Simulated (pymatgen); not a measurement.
# MnNiGe in two crystal structures

MnNiGe is shown here in two structures: hexagonal P6₃/mmc with a = 4.037 Å and c = 5.390 Å, and orthorhombic Pnma with a = 6.091 Å, b = 3.673 Å and c = 7.060 Å; both cells were computed by DFT. Both patterns are computed, not measured: kinematic X-ray intensities for Cu Kα₁ radiation (1.5406 Å) from 10° to 65°, with a B factor of 0.3 Å² and neutral spherical atoms. Lines under 1 % of the strongest are left out.

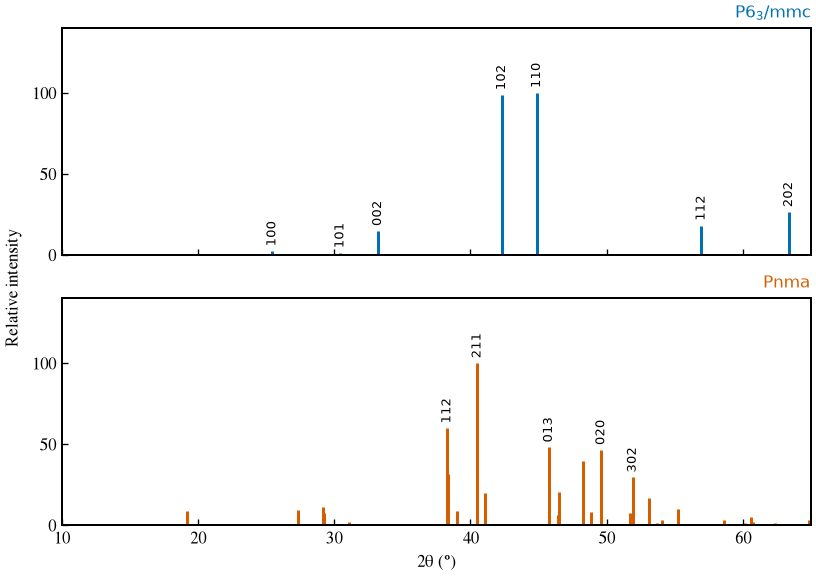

A line at 44.87° (100 %) points to P6₃/mmc: Pnma has none within 0.6° of it. A line at 40.51° (100 %) points to Pnma: P6₃/mmc has none within 0.6° of it. The P6₃/mmc form takes 12.7 Å³ an atom, the Pnma form 13.2 Å³. The simulation doesn't tell which of the two is stable.

Run times and hardware (pymatgen, X-ray powder pattern, MnNiGe): 2 runs, 1.3 s each, on 1 thread of Arm Neoverse V2, shared host.
